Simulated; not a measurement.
# Geometry relaxation of CH4AlNSi

CH4AlNSi, computed with RKS PBE0-D4/def2-TZVP.

Figures and captions count atoms from 1; the log counts them from 0 in places.

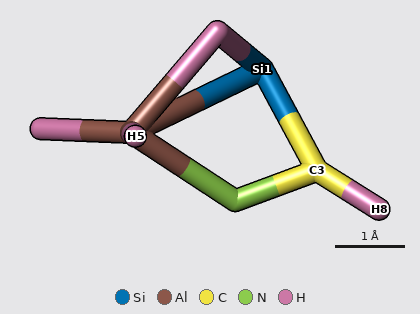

*The input geometry (stick view, seen at a tilt; atoms are numbered from 1 in the order of the input). Sticks mark near contacts.*

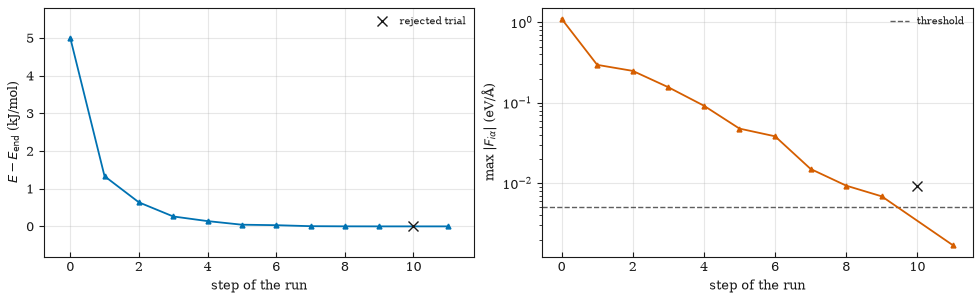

*Progress of the relaxation, step by step (the first geometry is step 0 here and step 1 in the log).*

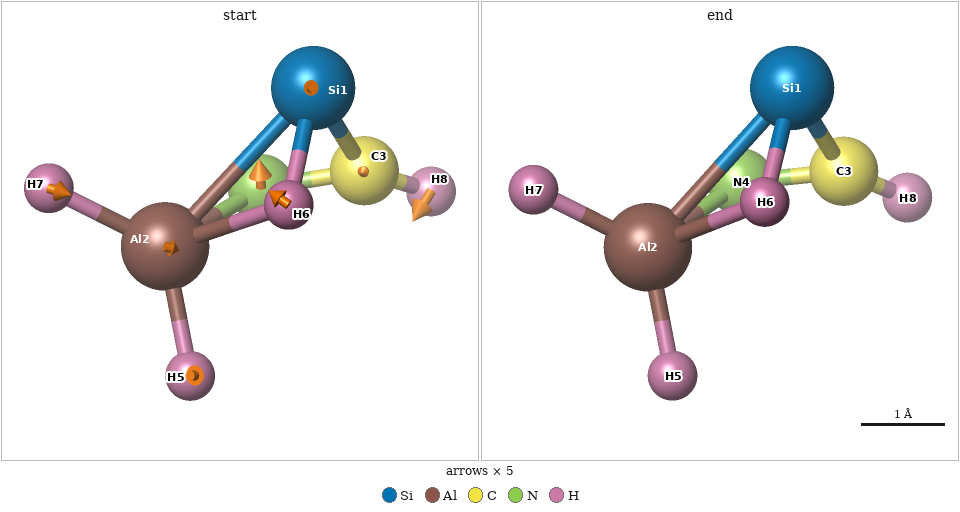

*Before (left) and after (right) the relaxation, at one scale (ball-and-stick view, seen at an oblique angle). The orange arrows give the displacements, magnified 5 times.*

The energy falls by 5.01 kJ/mol in 11 geometry steps. Largest force component: 1.1 eV/Å at the start, 0.0017 eV/Å at the end. The line search rejected the trial step at point 10 (counted from 0) and went back. The atom that moves furthest after the best rigid fit is H8 (0.092 Å). Largest moves by element: H 0.092 Å, N 0.078 Å, Al 0.039 Å, Si 0.036 Å, C 0.020 Å. Among the contacts that change: Al2–H6 1.943 → 1.895 Å, Si1–C3 1.927 → 1.893 Å, Al2–N4 1.927 → 1.899 Å, Si1–Al2 2.641 → 2.615 Å. Among the angles that change: H6–Al2–H7 117.9° → 114.2°, Si1–C3–H8 149.8° → 153.1°, Si1–C3–N4 82.7° → 79.7°. (Atoms are counted from 1 in the order of the input.)

These pictures come from the run below.

Input
```yaml
crystal:
  periodic: [false, false, false]
  atoms:
    - {symbol: Si, position_ang: [1.446647, 0.394529, 0.830530]}
    - {symbol: Al, position_ang: [-0.563712, 0.762241, -0.842007]}
    - {symbol: C, position_ang: [0.543084, -1.305670, 0.757233]}
    - {symbol: N, position_ang: [0.266851, -0.925619, -0.425919]}
    - {symbol: H, position_ang: [-2.107773, 0.609667, -0.469168]}
    - {symbol: H, position_ang: [-0.008540, 1.163591, 0.976387]}
    - {symbol: H, position_ang: [0.039100, 1.650141, -2.017124]}
    - {symbol: H, position_ang: [0.369614, -2.321595, 1.175923]}
basis:
  gaussian: {orbitals: def2-TZVP}
hamiltonian: {xc: pbe0, dispersion: d4}
relax: {f_tol: 0.005, max_steps: 200}
```

Run as:
```bash
dft run in.yaml --threads 2 --pin off --events-out ev --progress --plain --max-ram 4352MiB
```

What the program printed
```
Functional definition: PBE0
  name "PBE0"
  cite "Adamo & Barone, J. Chem. Phys. 110, 6158 (1999) doi:10.1063/1.478522"
  cite "Perdew, Burke & Ernzerhof, Phys. Rev. Lett. 77, 3865 (1996) doi:10.1103/PhysRevLett.77.3865"
  parent pbe
  parameter a = 0.25
  parameter kappa = 0.804
  parameter beta = 0.06672455060314922
  exchange = (1 - a)*pbe_x(kappa = kappa, mu = beta*pi^2/3) + a*exact_x
  correlation = pbe_c(beta = beta)
1058 factors; their error is unknown
mean field evaluation 1: about -17049.0953 eV, gradient 5.6e1 eV
mean field evaluation 2: about -17017.0420 eV, gradient 1.2e2 eV
mean field evaluation 4: about -17056.0009 eV, gradient 1.4e1 eV
mean field evaluation 8: about -17056.4208 eV, gradient 2.1e-1 eV
mean field evaluation 16: about -17056.4675 eV, gradient 3.3e-4 eV
mean field -17056.46754332 eV, -626.8136209280 hartree, gradient 4.2e-5 eV, S^2 0.000000; 0 other end points of the search recorded, 0 dependent functions left out
the calculation of the forces begins
reference -17056.46757669 eV, -626.8136221544 hartree; 22, 22 occupied and 138, 138 virtual orbitals, 1058 factors
relax step   1: F+E_penalty+E_count = -17056.63798203 eV  Δ(F+E_penalty+E_count) = +0.000e0 eV  max|allowed force component| = 1.106e0 eV/Å  Δτ_max = 0.0000 Å  (28 SCF iters, accepted)
these checks for a lower state are left out or cut short: starts, cluster_reference, orbital_swaps, neighbouring_geometries, increment
1058 factors; their error is unknown
mean field -17056.50665658 eV, -626.8150583139 hartree, gradient 1.7e-5 eV, S^2 0.000000; 0 other end points of the search recorded, 0 dependent functions left out
the calculation of the forces begins
reference -17056.50668985 eV, -626.8150595364 hartree; 22, 22 occupied and 138, 138 virtual orbitals, 1058 factors
relax step   2: F+E_penalty+E_count = -17056.67607484 eV  Δ(F+E_penalty+E_count) = -3.809e-2 eV  max|allowed force component| = 2.963e-1 eV/Å  Δτ_max = 0.0333 Å  (34 SCF iters, accepted)
these checks for a lower state are left out or cut short: starts, cluster_reference, orbital_swaps, neighbouring_geometries, increment
1058 factors; their error is unknown
mean field evaluation 32: about -17056.5148 eV, gradient 1.8e-5 eV
mean field -17056.51483938 eV, -626.8153590263 hartree, gradient 1.8e-5 eV, S^2 0.000000; 0 other end points of the search recorded, 0 dependent functions left out
the calculation of the forces begins
reference -17056.51487259 eV, -626.8153602466 hartree; 22, 22 occupied and 138, 138 virtual orbitals, 1058 factors
relax step   3: F+E_penalty+E_count = -17056.68327265 eV  Δ(F+E_penalty+E_count) = -7.198e-3 eV  max|allowed force component| = 2.493e-1 eV/Å  Δτ_max = 0.0467 Å  (34 SCF iters, accepted)
these checks for a lower state are left out or cut short: starts, cluster_reference, orbital_swaps, neighbouring_geometries, increment
1058 factors; their error is unknown
mean field -17056.51913504 eV, -626.8155168888 hartree, gradient 1.7e-5 eV, S^2 0.000000; 0 other end points of the search recorded, 0 dependent functions left out
the calculation of the forces begins
reference -17056.51916822 eV, -626.8155181082 hartree; 22, 22 occupied and 138, 138 virtual orbitals, 1058 factors
relax step   4: F+E_penalty+E_count = -17056.68715698 eV  Δ(F+E_penalty+E_count) = -3.884e-3 eV  max|allowed force component| = 1.562e-1 eV/Å  Δτ_max = 0.0139 Å  (33 SCF iters, accepted)
these checks for a lower state are left out or cut short: starts, cluster_reference, orbital_swaps, neighbouring_geometries, increment
1058 factors; their error is unknown
mean field -17056.52049606 eV, -626.8155669055 hartree, gradient 1.7e-5 eV, S^2 0.000000; 0 other end points of the search recorded, 0 dependent functions left out
the calculation of the forces begins
reference -17056.52052923 eV, -626.8155681244 hartree; 22, 22 occupied and 138, 138 virtual orbitals, 1058 factors
relax step   5: F+E_penalty+E_count = -17056.68843502 eV  Δ(F+E_penalty+E_count) = -1.278e-3 eV  max|allowed force component| = 9.207e-2 eV/Å  Δτ_max = 0.0100 Å  (33 SCF iters, accepted)
these checks for a lower state are left out or cut short: starts, cluster_reference, orbital_swaps, neighbouring_geometries, increment
1058 factors; their error is unknown
mean field -17056.52147001 eV, -626.8156026976 hartree, gradient 1.7e-5 eV, S^2 0.000000; 0 other end points of the search recorded, 0 dependent functions left out
the calculation of the forces begins
reference -17056.52150317 eV, -626.8156039159 hartree; 22, 22 occupied and 138, 138 virtual orbitals, 1058 factors
relax step   6: F+E_penalty+E_count = -17056.68942385 eV  Δ(F+E_penalty+E_count) = -9.888e-4 eV  max|allowed force component| = 4.780e-2 eV/Å  Δτ_max = 0.0179 Å  (34 SCF iters, accepted)
these checks for a lower state are left out or cut short: starts, cluster_reference, orbital_swaps, neighbouring_geometries, increment
1058 factors; their error is unknown
mean field -17056.52163879 eV, -626.8156088998 hartree, gradient 1.7e-5 eV, S^2 0.000000; 0 other end points of the search recorded, 0 dependent functions left out
the calculation of the forces begins
reference -17056.52167194 eV, -626.8156101182 hartree; 22, 22 occupied and 138, 138 virtual orbitals, 1058 factors
relax step   7: F+E_penalty+E_count = -17056.68955858 eV  Δ(F+E_penalty+E_count) = -1.347e-4 eV  max|allowed force component| = 3.835e-2 eV/Å  Δτ_max = 0.0075 Å  (34 SCF iters, accepted)
these checks for a lower state are left out or cut short: starts, cluster_reference, orbital_swaps, neighbouring_geometries, increment
1058 factors; their error is unknown
mean field evaluation 64: about -17056.5219 eV, gradient 9.9e-5 eV
mean field -17056.52187023 eV, -626.8156174052 hartree, gradient 1.7e-5 eV, S^2 0.000000; 0 other end points of the search recorded, 0 dependent functions left out
the calculation of the forces begins
reference -17056.52190338 eV, -626.8156186233 hartree; 22, 22 occupied and 138, 138 virtual orbitals, 1058 factors
relax step   8: F+E_penalty+E_count = -17056.68983063 eV  Δ(F+E_penalty+E_count) = -2.721e-4 eV  max|allowed force component| = 1.506e-2 eV/Å  Δτ_max = 0.0114 Å  (33 SCF iters, accepted)
these checks for a lower state are left out or cut short: starts, cluster_reference, orbital_swaps, neighbouring_geometries, increment
1058 factors; their error is unknown
mean field -17056.52196129 eV, -626.8156207515 hartree, gradient 1.7e-5 eV, S^2 0.000000; 0 other end points of the search recorded, 0 dependent functions left out
the calculation of the forces begins
reference -17056.52199443 eV, -626.8156219693 hartree; 22, 22 occupied and 138, 138 virtual orbitals, 1058 factors
relax step   9: F+E_penalty+E_count = -17056.68987301 eV  Δ(F+E_penalty+E_count) = -4.238e-5 eV  max|allowed force component| = 9.344e-3 eV/Å  Δτ_max = 0.0065 Å  (34 SCF iters, accepted)
these checks for a lower state are left out or cut short: starts, cluster_reference, orbital_swaps, neighbouring_geometries, increment
1058 factors; their error is unknown
mean field -17056.52195440 eV, -626.8156204982 hartree, gradient 1.7e-5 eV, S^2 0.000000; 0 other end points of the search recorded, 0 dependent functions left out
the calculation of the forces begins
reference -17056.52198753 eV, -626.8156217159 hartree; 22, 22 occupied and 138, 138 virtual orbitals, 1058 factors
relax step  10: F+E_penalty+E_count = -17056.68988693 eV  Δ(F+E_penalty+E_count) = -1.392e-5 eV  max|allowed force component| = 6.876e-3 eV/Å  Δτ_max = 0.0014 Å  (35 SCF iters, accepted)
these checks for a lower state are left out or cut short: starts, cluster_reference, orbital_swaps, neighbouring_geometries, increment
1058 factors; their error is unknown
mean field -17056.52193936 eV, -626.8156199458 hartree, gradient 1.7e-5 eV, S^2 0.000000; 0 other end points of the search recorded, 0 dependent functions left out
the calculation of the forces begins
reference -17056.52197250 eV, -626.8156211635 hartree; 22, 22 occupied and 138, 138 virtual orbitals, 1058 factors
relax step  11: F+E_penalty+E_count = -17056.68988233 eV  Δ(F+E_penalty+E_count) = +4.607e-6 eV  max|allowed force component| = 9.284e-3 eV/Å  Δτ_max = 0.0018 Å  (34 SCF iters, rejected (line search))
these checks for a lower state are left out or cut short: starts, cluster_reference, orbital_swaps, neighbouring_geometries, increment
1058 factors; their error is unknown
mean field -17056.52195463 eV, -626.8156205069 hartree, gradient 1.7e-5 eV, S^2 0.000000; 0 other end points of the search recorded, 0 dependent functions left out
the calculation of the forces begins
reference -17056.52198777 eV, -626.8156217246 hartree; 22, 22 occupied and 138, 138 virtual orbitals, 1058 factors
relax step  12: F+E_penalty+E_count = -17056.68988966 eV  Δ(F+E_penalty+E_count) = -2.723e-6 eV  max|allowed force component| = 1.697e-3 eV/Å  Δτ_max = 0.0006 Å  (34 SCF iters, accepted)
1058 factors; their error is unknown
mean field evaluation 96: about -17056.4755 eV, gradient 2.9e-1 eV
mean field -17056.52195463 eV, -626.8156205069 hartree, gradient 1.7e-5 eV, S^2 0.000000; 1 other end points of the search recorded, 0 dependent functions left out
the calculation of the forces begins
reference -17056.52198777 eV, -626.8156217246 hartree; 22, 22 occupied and 138, 138 virtual orbitals, 1058 factors
Total energy: -17056.68992279 eV, -626.8217932230 hartree
Atom 0 at     1.448085     0.369520     0.804603 Å, force    -0.000200     0.000540     0.000217 eV/Å
Atom 1 at    -0.571156     0.734109    -0.816073 Å, force     0.000031     0.000166    -0.000045 eV/Å
Atom 2 at     0.534920    -1.287662     0.758855 Å, force     0.000080    -0.001022     0.000759 eV/Å
Atom 3 at     0.334277    -0.887323    -0.417985 Å, force     0.000164     0.000231    -0.001697 eV/Å
Atom 4 at    -2.101197     0.551183    -0.466402 Å, force    -0.000416    -0.000060     0.000325 eV/Å
Atom 5 at     0.024186     1.178359     0.926827 Å, force     0.000225     0.000060     0.000115 eV/Å
Atom 6 at     0.024829     1.647200    -1.956172 Å, force     0.000234    -0.000071    -0.000081 eV/Å
Atom 7 at     0.291326    -2.278100     1.152203 Å, force    -0.000118     0.000156     0.000407 eV/Å
Dipole moment:    -0.012810    -0.287718     0.281813 e Å
```

Trajectory as extended XYZ (Å, eV, eV/Å), 12 frames, from step=1 to step=12
```
8
Properties=species:S:1:pos:R:3:forces:R:3 step=1 energy=-17056.63798
Si    1.4466    0.3945    0.8305   -0.5685  -0.4491  -0.2067
Al   -0.5637    0.7622   -0.8420    0.0100  -0.2921   0.1203
C     0.5431   -1.3057    0.7572   -0.1984   0.2652  -0.7535
N     0.2669   -0.9256   -0.4259    0.3371   0.0763   1.1061
H    -2.1078    0.6097   -0.4692    0.1949   0.0540  -0.0647
H    -0.0085    1.1636    0.9764    0.1977  -0.1135  -0.0799
H     0.0391    1.6501   -2.0171   -0.0631  -0.0881   0.1527
H     0.3696   -2.3216    1.1759    0.0903   0.5474  -0.2743
8
Properties=species:S:1:pos:R:3:forces:R:3 step=2 energy=-17056.67607
Si    1.4398    0.3879    0.8223   -0.2963  -0.2711  -0.1079
Al   -0.5687    0.7442   -0.8335    0.0636  -0.1592   0.0576
C     0.5263   -1.2891    0.7594    0.1503   0.0282  -0.1394
N     0.2818   -0.9200   -0.4203    0.0466   0.2406   0.2337
H    -2.1037    0.6108   -0.4747    0.0298  -0.0009  -0.0054
H     0.0040    1.1535    0.9576    0.0518  -0.0063  -0.0216
H     0.0368    1.6395   -1.9856   -0.0073  -0.0094   0.0186
H     0.3691   -2.2997    1.1609   -0.0385   0.1781  -0.0357
8
Properties=species:S:1:pos:R:3:forces:R:3 step=3 energy=-17056.68327
Si    1.4358    0.3810    0.8137    0.0671  -0.0577  -0.1037
Al   -0.5689    0.7334   -0.8256    0.0319  -0.0415  -0.0215
C     0.5447   -1.2858    0.7470   -0.1165  -0.1259   0.2493
N     0.2965   -0.9123   -0.4249    0.0588   0.2449  -0.1109
H    -2.0995    0.5907   -0.4732   -0.0357  -0.0159   0.0202
H     0.0125    1.1518    0.9481   -0.0574   0.0181   0.0052
H     0.0330    1.6411   -1.9644    0.0063   0.0206  -0.0273
H     0.3312   -2.2726    1.1650    0.0454  -0.0425  -0.0112
8
Properties=species:S:1:pos:R:3:forces:R:3 step=4 energy=-17056.68716
Si    1.4352    0.3756    0.8130    0.0427   0.0137  -0.0385
Al   -0.5673    0.7349   -0.8281   -0.0018  -0.0122  -0.0011
C     0.5336   -1.2833    0.7550    0.0007  -0.1562   0.1265
N     0.3037   -0.9025   -0.4200    0.0128   0.1114  -0.0854
H    -2.0977    0.5875   -0.4677   -0.0112  -0.0096   0.0017
H     0.0120    1.1529    0.9461   -0.0311   0.0401   0.0053
H     0.0314    1.6418   -1.9717    0.0036   0.0009  -0.0038
H     0.3343   -2.2797    1.1592   -0.0158   0.0119  -0.0047
8
Properties=species:S:1:pos:R:3:forces:R:3 step=5 energy=-17056.68844
Si    1.4367    0.3730    0.8123    0.0351   0.0260  -0.0164
Al   -0.5674    0.7349   -0.8271   -0.0221   0.0074   0.0063
C     0.5321   -1.2852    0.7569    0.0102  -0.0921   0.0359
N     0.3109   -0.8964   -0.4190    0.0150   0.0319  -0.0082
H    -2.0981    0.5789   -0.4658    0.0048  -0.0035  -0.0052
H     0.0150    1.1623    0.9446   -0.0196   0.0163  -0.0086
H     0.0297    1.6422   -1.9722    0.0011  -0.0057   0.0070
H     0.3264   -2.2824    1.1560   -0.0245   0.0198  -0.0108
8
Properties=species:S:1:pos:R:3:forces:R:3 step=6 energy=-17056.68942
Si    1.4425    0.3706    0.8098    0.0082   0.0250  -0.0056
Al   -0.5694    0.7342   -0.8236   -0.0216   0.0188   0.0176
C     0.5337   -1.2873    0.7580    0.0016  -0.0047  -0.0349
N     0.3229   -0.8881   -0.4178    0.0219  -0.0478   0.0467
H    -2.0999    0.5652   -0.4650    0.0105   0.0012  -0.0067
H     0.0198    1.1710    0.9387   -0.0035   0.0043  -0.0108
H     0.0270    1.6432   -1.9674    0.0001  -0.0046   0.0077
H     0.3088   -2.2816    1.1531   -0.0173   0.0078  -0.0140
8
Properties=species:S:1:pos:R:3:forces:R:3 step=7 energy=-17056.68956
Si    1.4421    0.3710    0.8099    0.0116   0.0117  -0.0096
Al   -0.5701    0.7357   -0.8193   -0.0261   0.0148  -0.0067
C     0.5343   -1.2880    0.7582   -0.0025  -0.0136  -0.0135
N     0.3236   -0.8873   -0.4169    0.0279  -0.0383   0.0255
H    -2.1009    0.5638   -0.4638    0.0095   0.0028  -0.0070
H     0.0190    1.1746    0.9321   -0.0029   0.0059   0.0100
H     0.0293    1.6407   -1.9649   -0.0044   0.0004   0.0088
H     0.3079   -2.2833    1.1505   -0.0131   0.0164  -0.0074
8
Properties=species:S:1:pos:R:3:forces:R:3 step=8 energy=-17056.68983
Si    1.4460    0.3702    0.8068    0.0000   0.0045  -0.0019
Al   -0.5714    0.7339   -0.8173   -0.0067   0.0110   0.0025
C     0.5358   -1.2888    0.7584   -0.0013   0.0028   0.0080
N     0.3317   -0.8864   -0.4169    0.0055  -0.0151  -0.0030
H    -2.1018    0.5572   -0.4657    0.0015  -0.0027  -0.0012
H     0.0221    1.1790    0.9295    0.0036  -0.0084  -0.0017
H     0.0262    1.6433   -1.9595    0.0004   0.0015   0.0010
H     0.2968   -2.2811    1.1505   -0.0029   0.0064  -0.0037
8
Properties=species:S:1:pos:R:3:forces:R:3 step=9 energy=-17056.68987
Si    1.4482    0.3702    0.8049   -0.0007  -0.0043  -0.0009
Al   -0.5716    0.7343   -0.8164    0.0022  -0.0013   0.0031
C     0.5358   -1.2879    0.7587   -0.0042   0.0055   0.0018
N     0.3342   -0.8860   -0.4174    0.0025  -0.0093  -0.0042
H    -2.1017    0.5520   -0.4663    0.0005   0.0006   0.0001
H     0.0240    1.1772    0.9279   -0.0025   0.0059   0.0013
H     0.0252    1.6459   -1.9572   -0.0007   0.0011   0.0009
H     0.2911   -2.2783    1.1517    0.0030   0.0020  -0.0020
8
Properties=species:S:1:pos:R:3:forces:R:3 step=10 energy=-17056.68989
Si    1.4480    0.3700    0.8044   -0.0014  -0.0041   0.0009
Al   -0.5714    0.7338   -0.8163    0.0010   0.0013   0.0017
C     0.5352   -1.2878    0.7588    0.0011   0.0017   0.0055
N     0.3343   -0.8871   -0.4178   -0.0006   0.0008  -0.0069
H    -2.1014    0.5515   -0.4661   -0.0007  -0.0004  -0.0004
H     0.0240    1.1783    0.9271    0.0000  -0.0001  -0.0006
H     0.0253    1.6468   -1.9561   -0.0006   0.0001  -0.0008
H     0.2912   -2.2782    1.1519    0.0011   0.0007   0.0005
8
Properties=species:S:1:pos:R:3:forces:R:3 step=11 energy=-17056.68988 accepted=F
Si    1.4486    0.3691    0.8049   -0.0013   0.0001  -0.0016
Al   -0.5709    0.7345   -0.8156   -0.0093  -0.0008  -0.0022
C     0.5348   -1.2876    0.7589   -0.0006   0.0006  -0.0020
N     0.3343   -0.8872   -0.4180    0.0029  -0.0004   0.0031
H    -2.1017    0.5500   -0.4670    0.0089   0.0024   0.0000
H     0.0250    1.1790    0.9268   -0.0009  -0.0009  -0.0002
H     0.0244    1.6475   -1.9563    0.0003  -0.0007   0.0024
H     0.2908   -2.2780    1.1522   -0.0001  -0.0004   0.0005
8
Properties=species:S:1:pos:R:3:forces:R:3 step=12 energy=-17056.68989
Si    1.4481    0.3695    0.8046   -0.0002   0.0005   0.0002
Al   -0.5712    0.7341   -0.8161    0.0000   0.0002   0.0000
C     0.5349   -1.2877    0.7589    0.0001  -0.0010   0.0008
N     0.3343   -0.8873   -0.4180    0.0002   0.0002  -0.0017
H    -2.1012    0.5512   -0.4664   -0.0004  -0.0001   0.0003
H     0.0242    1.1784    0.9268    0.0002   0.0001   0.0001
H     0.0248    1.6472   -1.9562    0.0002  -0.0001  -0.0001
H     0.2913   -2.2781    1.1522   -0.0001   0.0002   0.0004
```

Results in brief

```tsv
quantity	value
outcome	converged
total energy	−17056.6899 eV
mean-field energy	−17056.5220 eV
dispersion energy	−0.1679 eV
SCF solution under orbital rotations	stable
largest force (length of the vector) at the end	0.002 eV/Å
dipole moment	1.94 D
hardware	2 threads of Arm Neoverse V2, 23 GiB of memory available, shared host
wall time	40 s (CPU time 77 s)
peak memory	0.43 GiB
```
